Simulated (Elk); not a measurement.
# AgCl: which peaks come from the k-mesh?

AgCl, cubic, space group Fm3̄m (No. 225); a = 5.597 Å. Two runs with PBEsol in Elk differ in the mesh of k-points alone. The plot shows ε₂, with Lorentzian lines of 0.20 eV full width.

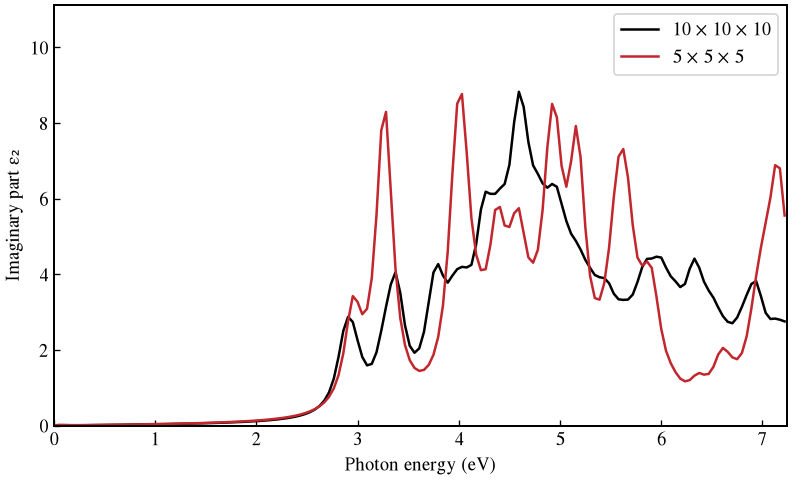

The two curves differ by up to 60 % of the tallest peak. The coarse mesh has peaks at 3.3, 4.0, 5.2 and 5.6 eV where the fine one gives less than two thirds of the height. With few points each transition shows as a line of its own, so such peaks belong largely to the sampling, not to the crystal. The finer curve still shows ripples too, so it isn't settled either. The dielectric constant ε∞ is less sensitive: 5.47 on the coarse mesh and 5.29 on the fine one.

Unless a measurement is named, the values are calculated.

Measured cost of this study's runs, whether or not they are used above (Elk, PBEsol, LAPW, AgCl, 2 atoms), all on 4 threads of Arm Neoverse V1, shared host:

| run | k-mesh | wall time |
| --- | --- | --- |
| SCF | 10×10×10 | 9.5 s |
| independent-particle spectrum | 10×10×10 | 1.2 s |
| SCF | 5×5×5 | 4.3 s |
| independent-particle spectrum | 5×5×5 | 0.42 s |

Each time is that of one step. Some steps read the files of earlier runs, which need not all be listed here.
